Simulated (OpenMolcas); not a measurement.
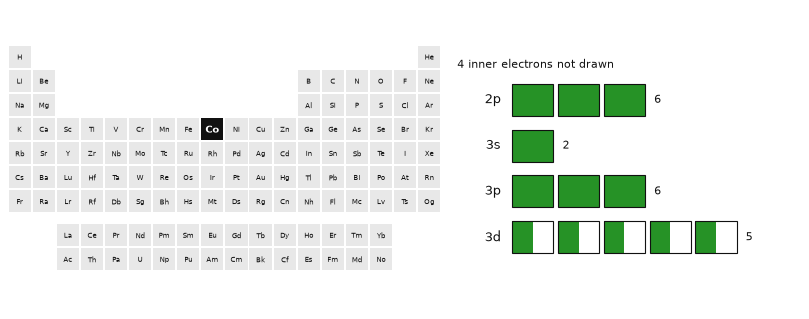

**Figure 1.** Left, the place of cobalt in the periodic table; right, the outer shells of the leading configuration of the lowest level: a box for each of the 2l + 1 orbitals, shaded by the share of the shell that is filled, with the electron count at the right.

## Multiconfigurational calculation, with input and output: Co⁴⁺

- system: Co⁴⁺, among 5 point charges of −2 e at 2.07 Å, square pyramid (C4v), axial distortion 1.26, whose field is part of the energies.
- method: state-averaged SS-CASPT2, IPEA shift 0.25, imaginary shift 0.1 hartree, closed shells 3s 3p correlated, active space 5 electrons in the shell 3d, basis ANO-RCC-VTZP, DKH2 scalar Hamiltonian, spin-orbit coupling by RASSI with atomic mean-field integrals (OpenMolcas)

**Input**
```
&GATEWAY
Coord
1

Co 0.0 0.0 0.0
Basis=ANO-RCC-VTZP
Group=NoSym
NoMove
AngMom=0.0 0.0 0.0
AMFI
XField
5 Angstrom 0
2.070000 0.000000 0.000000 -2.000000
0.000000 2.070000 0.000000 -2.000000
-2.070000 0.000000 0.000000 -2.000000
0.000000 -2.070000 0.000000 -2.000000
0.000000 0.000000 2.608200 -2.000000
&SEWARD
&RASSCF
FileOrb=start.orb
Symmetry=1
Spin=6
nActEl=5 0 0
Inactive=9
Ras2=5
CIRoot=1 1 1
SDav=1
CIMx=300
Iter=120 100
PrWF=0.3
OrbListing=Nothing
MaxOrb=0
>>> COPY $Project.JobIph JOB001
&RASSCF
FileOrb=start.orb
Symmetry=1
Spin=4
nActEl=5 0 0
Inactive=9
Ras2=5
CIRoot=24 24 1
SDav=24
CIMx=300
Iter=120 100
PrWF=0.3
OrbListing=Nothing
MaxOrb=0
>>> COPY $Project.JobIph JOB002
&RASSCF
FileOrb=start.orb
Symmetry=1
Spin=2
nActEl=5 0 0
Inactive=9
Ras2=5
CIRoot=75 75 1
SDav=75
CIMx=300
Iter=120 100
PrWF=0.3
OrbListing=Nothing
MaxOrb=0
>>> COPY $Project.JobIph JOB003
&RASSI
NrOfJobIphs=3 1 24 75
1
1 2 3 4 5 6 7 8 9 10 11 12 13 14 15 16 17 18 19 20 21 22 23 24
1 2 3 4 5 6 7 8 9 10 11 12 13 14 15 16 17 18 19 20 21 22 23 24 25 26 27
28 29 30 31 32 33 34 35 36 37 38 39 40 41 42 43 44 45 46 47 48 49 50 51
52 53 54 55 56 57 58 59 60 61 62 63 64 65 66 67 68 69 70 71 72 73 74 75
IphNames
JOB001
JOB002
JOB003
EJob
SpinOrbit
DIPRint=1.0
SOCoupling=1000.0
Subsets=2
Property=9
'ANGMOM' 1 'ANGMOM' 2 'ANGMOM' 3 'MLTPL  1' 1 'MLTPL  1' 2 'MLTPL  1' 3
'AMFI' 1 'AMFI' 2 'AMFI' 3
SOProperty=3
'ANGMOM' 1 'ANGMOM' 2 'ANGMOM' 3
>>> COPY JOB001 $Project.JobIph
&CASPT2
Multistate=1 1
Frozen=5
IPEA=0.25
Imaginary=0.1
MaxIter=60
WThr=0.0 0.3 0.05
PrWF=0.5
NoMix
>>> COPY JOB002 $Project.JobIph
&CASPT2
Multistate=24 1 2 3 4 5 6 7 8 9 10 11 12 13 14 15 16 17 18 19 20 21 22
23 24
NoMult
Frozen=5
IPEA=0.25
Imaginary=0.1
MaxIter=60
WThr=0.0 0.3 0.05
PrWF=0.5
NoMix
>>> COPY JOB003 $Project.JobIph
&CASPT2
Multistate=75 1 2 3 4 5 6 7 8 9 10 11 12 13 14 15 16 17 18 19 20 21 22
23 24 25 26 27 28 29 30 31 32 33 34 35 36 37 38 39 40 41 42 43 44 45 46
47 48 49 50 51 52 53 54 55 56 57 58 59 60 61 62 63 64 65 66 67 68 69 70
71 72 73 74 75
NoMult
Frozen=5
IPEA=0.25
Imaginary=0.1
MaxIter=60
WThr=0.0 0.3 0.05
PrWF=0.5
NoMix
```

The file start.orb holds starting orbitals from an earlier step. A driver script formed the levels outside the program, from RASSI's spin-orbit matrix and the CASPT2 energies (for multi-state variants, the effective Hamiltonian), averaged over the components of each term or state. The log and the time are those of the CASPT2 step.

Hardware: 1 thread of Arm Neoverse V2, 24 GiB of memory available, shared host.

Launched with:
```bash
OMP_NUM_THREADS=1 MOLCAS_MEM=1689 MOLCAS_PROJECT=a pymolcas a.inp > a.log  # once for each step of the input, in one work folder
```

**Log (extracts)**
```
--- CASPT2 ---
Orbital specifications:
      -----------------------

      Symmetry species                           1
                                                 a
      Frozen orbitals                            5
      Inactive orbitals                          4
      Active orbitals                            5
      Secondary orbitals                        45
      Deleted orbitals                           0
      Number of basis functions                 59
Type of calculation                        SS-CASPT2
      Fock operator                              state-specific
      IPEA shift                                 0.25
      Real shift                                 0.00
      Imaginary shift                            0.10
      The input orbitals will be transformed to quasi-canonical
Reference energy:       -1397.8507655892
      E2 (Non-variational):      -0.3343565111
      Shift correction:          -0.0000470219
      E2 (Variational):          -0.3344035331
      Total energy:           -1398.1851691223
      Residual norm:              0.0000004864
      Reference weight:           0.96601
      Contributions to the CASPT2 correlation energy
      Active & Virtual Only:         -0.0594302617
      One Inactive Excited:          -0.1768649483
      Two Inactive Excited:          -0.0980613011
::    CASPT2 Root  1     Total energy:  -1398.18516912
--- CASPT2 ---
Orbital specifications:
      -----------------------

      Symmetry species                           1
                                                 a
      Frozen orbitals                            5
      Inactive orbitals                          4
      Active orbitals                            5
      Secondary orbitals                        45
      Deleted orbitals                           0
      Number of basis functions                 59
Type of calculation                        SS-CASPT2
      Fock operator                              state-specific
      IPEA shift                                 0.25
      Real shift                                 0.00
      Imaginary shift                            0.10
      The input orbitals will be transformed to quasi-canonical
Reference energy:       -1397.6612621124
      E2 (Non-variational):      -0.3505641063
      Shift correction:          -0.0000540552
      E2 (Variational):          -0.3506181615
      Total energy:           -1398.0118802739
      Residual norm:              0.0000001262
      Reference weight:           0.96338
      Contributions to the CASPT2 correlation energy
      Active & Virtual Only:         -0.0675335144
      One Inactive Excited:          -0.1855765994
      Two Inactive Excited:          -0.0974539925
Reference energy:       -1397.6612621124
      E2 (Non-variational):      -0.3505641066
      Shift correction:          -0.0000540552
      E2 (Variational):          -0.3506181618
      Total energy:           -1398.0118802742
      Residual norm:              0.0000001262
      Reference weight:           0.96338
      Contributions to the CASPT2 correlation energy
      Active & Virtual Only:         -0.0675335143
      One Inactive Excited:          -0.1855765996
      Two Inactive Excited:          -0.0974539927
::    CASPT2 Root  1     Total energy:  -1398.01188027
::    CASPT2 Root  2     Total energy:  -1398.01188027
::    CASPT2 Root  3     Total energy:  -1398.01148387
::    CASPT2 Root  4     Total energy:  -1398.01018772
::    CASPT2 Root  5     Total energy:  -1398.00942020
::    CASPT2 Root  6     Total energy:  -1398.00942020
::    CASPT2 Root  7     Total energy:  -1398.00833323
::    CASPT2 Root  8     Total energy:  -1398.00746166
::    CASPT2 Root  9     Total energy:  -1398.00605158
::    CASPT2 Root 10     Total energy:  -1397.99461463
::    CASPT2 Root 11     Total energy:  -1397.99461463
::    CASPT2 Root 12     Total energy:  -1397.98244895
::    CASPT2 Root 13     Total energy:  -1397.97863384
::    CASPT2 Root 14     Total energy:  -1397.97706318
::    CASPT2 Root 15     Total energy:  -1397.96997239
::    CASPT2 Root 16     Total energy:  -1397.96456645
::    CASPT2 Root 17     Total energy:  -1397.96456644
::    CASPT2 Root 18     Total energy:  -1397.89468123
::    CASPT2 Root 19     Total energy:  -1397.89111486
::    CASPT2 Root 20     Total energy:  -1397.89111486
::    CASPT2 Root 21     Total energy:  -1397.88783264
::    CASPT2 Root 22     Total energy:  -1397.88576464
::    CASPT2 Root 23     Total energy:  -1397.88576464
::    CASPT2 Root 24     Total energy:  -1397.88087479
--- CASPT2 ---
Orbital specifications:
      -----------------------

      Symmetry species                           1
                                                 a
      Frozen orbitals                            5
      Inactive orbitals                          4
      Active orbitals                            5
      Secondary orbitals                        45
      Deleted orbitals                           0
      Number of basis functions                 59
Type of calculation                        SS-CASPT2
      Fock operator                              state-specific
      IPEA shift                                 0.25
      Real shift                                 0.00
      Imaginary shift                            0.10
      The input orbitals will be transformed to quasi-canonical
Reference energy:       -1397.5784851753
      E2 (Non-variational):      -0.3506047677
      Shift correction:          -0.0000524018
      E2 (Variational):          -0.3506571695
      Total energy:           -1397.9291423448
      Residual norm:              0.0000004910
      Reference weight:           0.96381
      Contributions to the CASPT2 correlation energy
      Active & Virtual Only:         -0.0658032453
      One Inactive Excited:          -0.1949065012
      Two Inactive Excited:          -0.0898950212
Reference energy:       -1397.5781488746
      E2 (Non-variational):      -0.3510950775
      Shift correction:          -0.0000527405
      E2 (Variational):          -0.3511478180
      Total energy:           -1397.9292966926
      Residual norm:              0.0000005393
      Reference weight:           0.96368
      Contributions to the CASPT2 correlation energy
      Active & Virtual Only:         -0.0659492432
      One Inactive Excited:          -0.1952081208
      Two Inactive Excited:          -0.0899377134
::    CASPT2 Root  1     Total energy:  -1397.92914234
::    CASPT2 Root  2     Total energy:  -1397.92929669
::    CASPT2 Root  3     Total energy:  -1397.92929669
::    CASPT2 Root  4     Total energy:  -1397.92832720
::    CASPT2 Root  5     Total energy:  -1397.92811958
::    CASPT2 Root  6     Total energy:  -1397.92774313
::    CASPT2 Root  7     Total energy:  -1397.92817022
::    CASPT2 Root  8     Total energy:  -1397.92817022
::    CASPT2 Root  9     Total energy:  -1397.92706078
::    CASPT2 Root 10     Total energy:  -1397.92689920
::    CASPT2 Root 11     Total energy:  -1397.92689920
::    CASPT2 Root 12     Total energy:  -1397.92756531
::    CASPT2 Root 13     Total energy:  -1397.92747914
::    CASPT2 Root 14     Total energy:  -1397.91297592
::    CASPT2 Root 15     Total energy:  -1397.90895061
::    CASPT2 Root 16     Total energy:  -1397.90895061
::    CASPT2 Root 17     Total energy:  -1397.90721864
::    CASPT2 Root 18     Total energy:  -1397.90934318
::    CASPT2 Root 19     Total energy:  -1397.90058485
::    CASPT2 Root 20     Total energy:  -1397.90228016
::    CASPT2 Root 21     Total energy:  -1397.90228016
::    CASPT2 Root 22     Total energy:  -1397.89887256
::    CASPT2 Root 23     Total energy:  -1397.89887257
::    CASPT2 Root 24     Total energy:  -1397.89486215
::    CASPT2 Root 25     Total energy:  -1397.88628797
::    CASPT2 Root 26     Total energy:  -1397.88814111
::    CASPT2 Root 27     Total energy:  -1397.88542808
::    CASPT2 Root 28     Total energy:  -1397.88591827
::    CASPT2 Root 29     Total energy:  -1397.88591827
::    CASPT2 Root 30     Total energy:  -1397.88506964
```

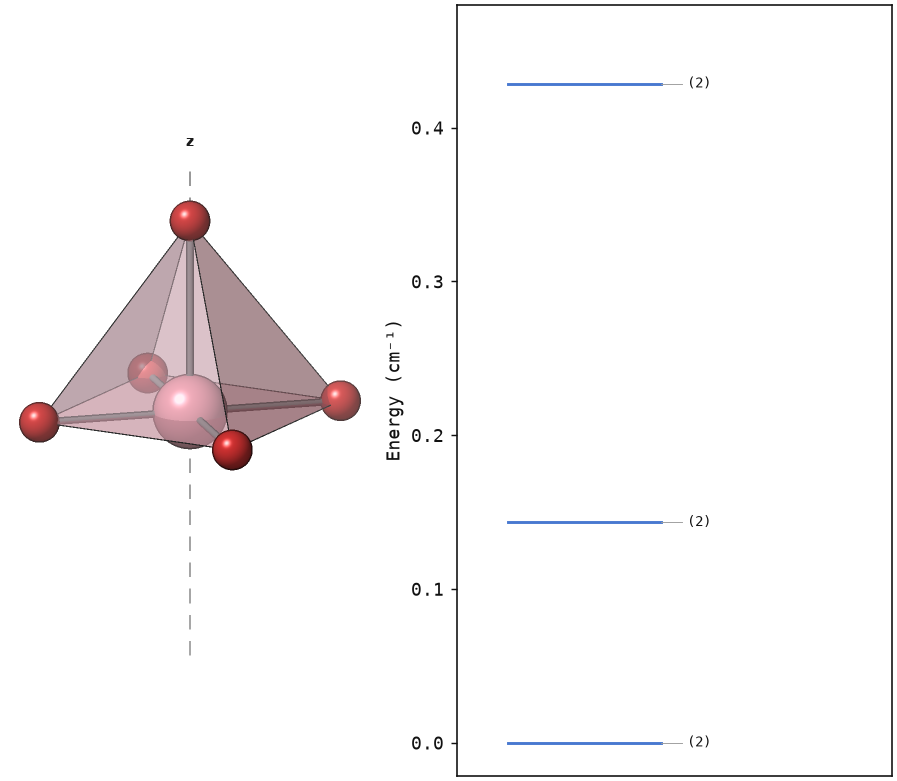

**Figure 2.** Co⁴⁺ (3d⁵) among 5 point charges of −2 e at 2.07 Å, arranged as: square pyramid (C4v), axial distortion 1.26, with its levels. Labels give the representation in O, Td, D4 or D3 as the site allows (double group for half-integer spin) where it could be assigned and, in brackets, the degeneracy; spin-free states, where drawn, share the zero of the spin-orbit levels. The ground level is a Kramers doublet, 100 % from states of spin multiplicity 6. Its principal g values are 2.00, 6.01 and 6.01, easy-plane. The next level lies at 0.14 cm⁻¹.

**Results in brief**

```
                                 quantity                value
                                  outcome            converged
      energy of the lowest spin-free term  −1398.18517 hartree
    energy of the lowest spin-orbit level  −1398.18543 hartree
                CASPT2 correlation energy      −0.3344 hartree
largest spread among components of a term             0.0 cm⁻¹
                  lowest reference weight                0.955
                                wall time                 20 s
```

**Notes**

Caveats: point charges lack covalency, field too small at true ligand charges; small active space favours high spin, ground spin may be wrong.
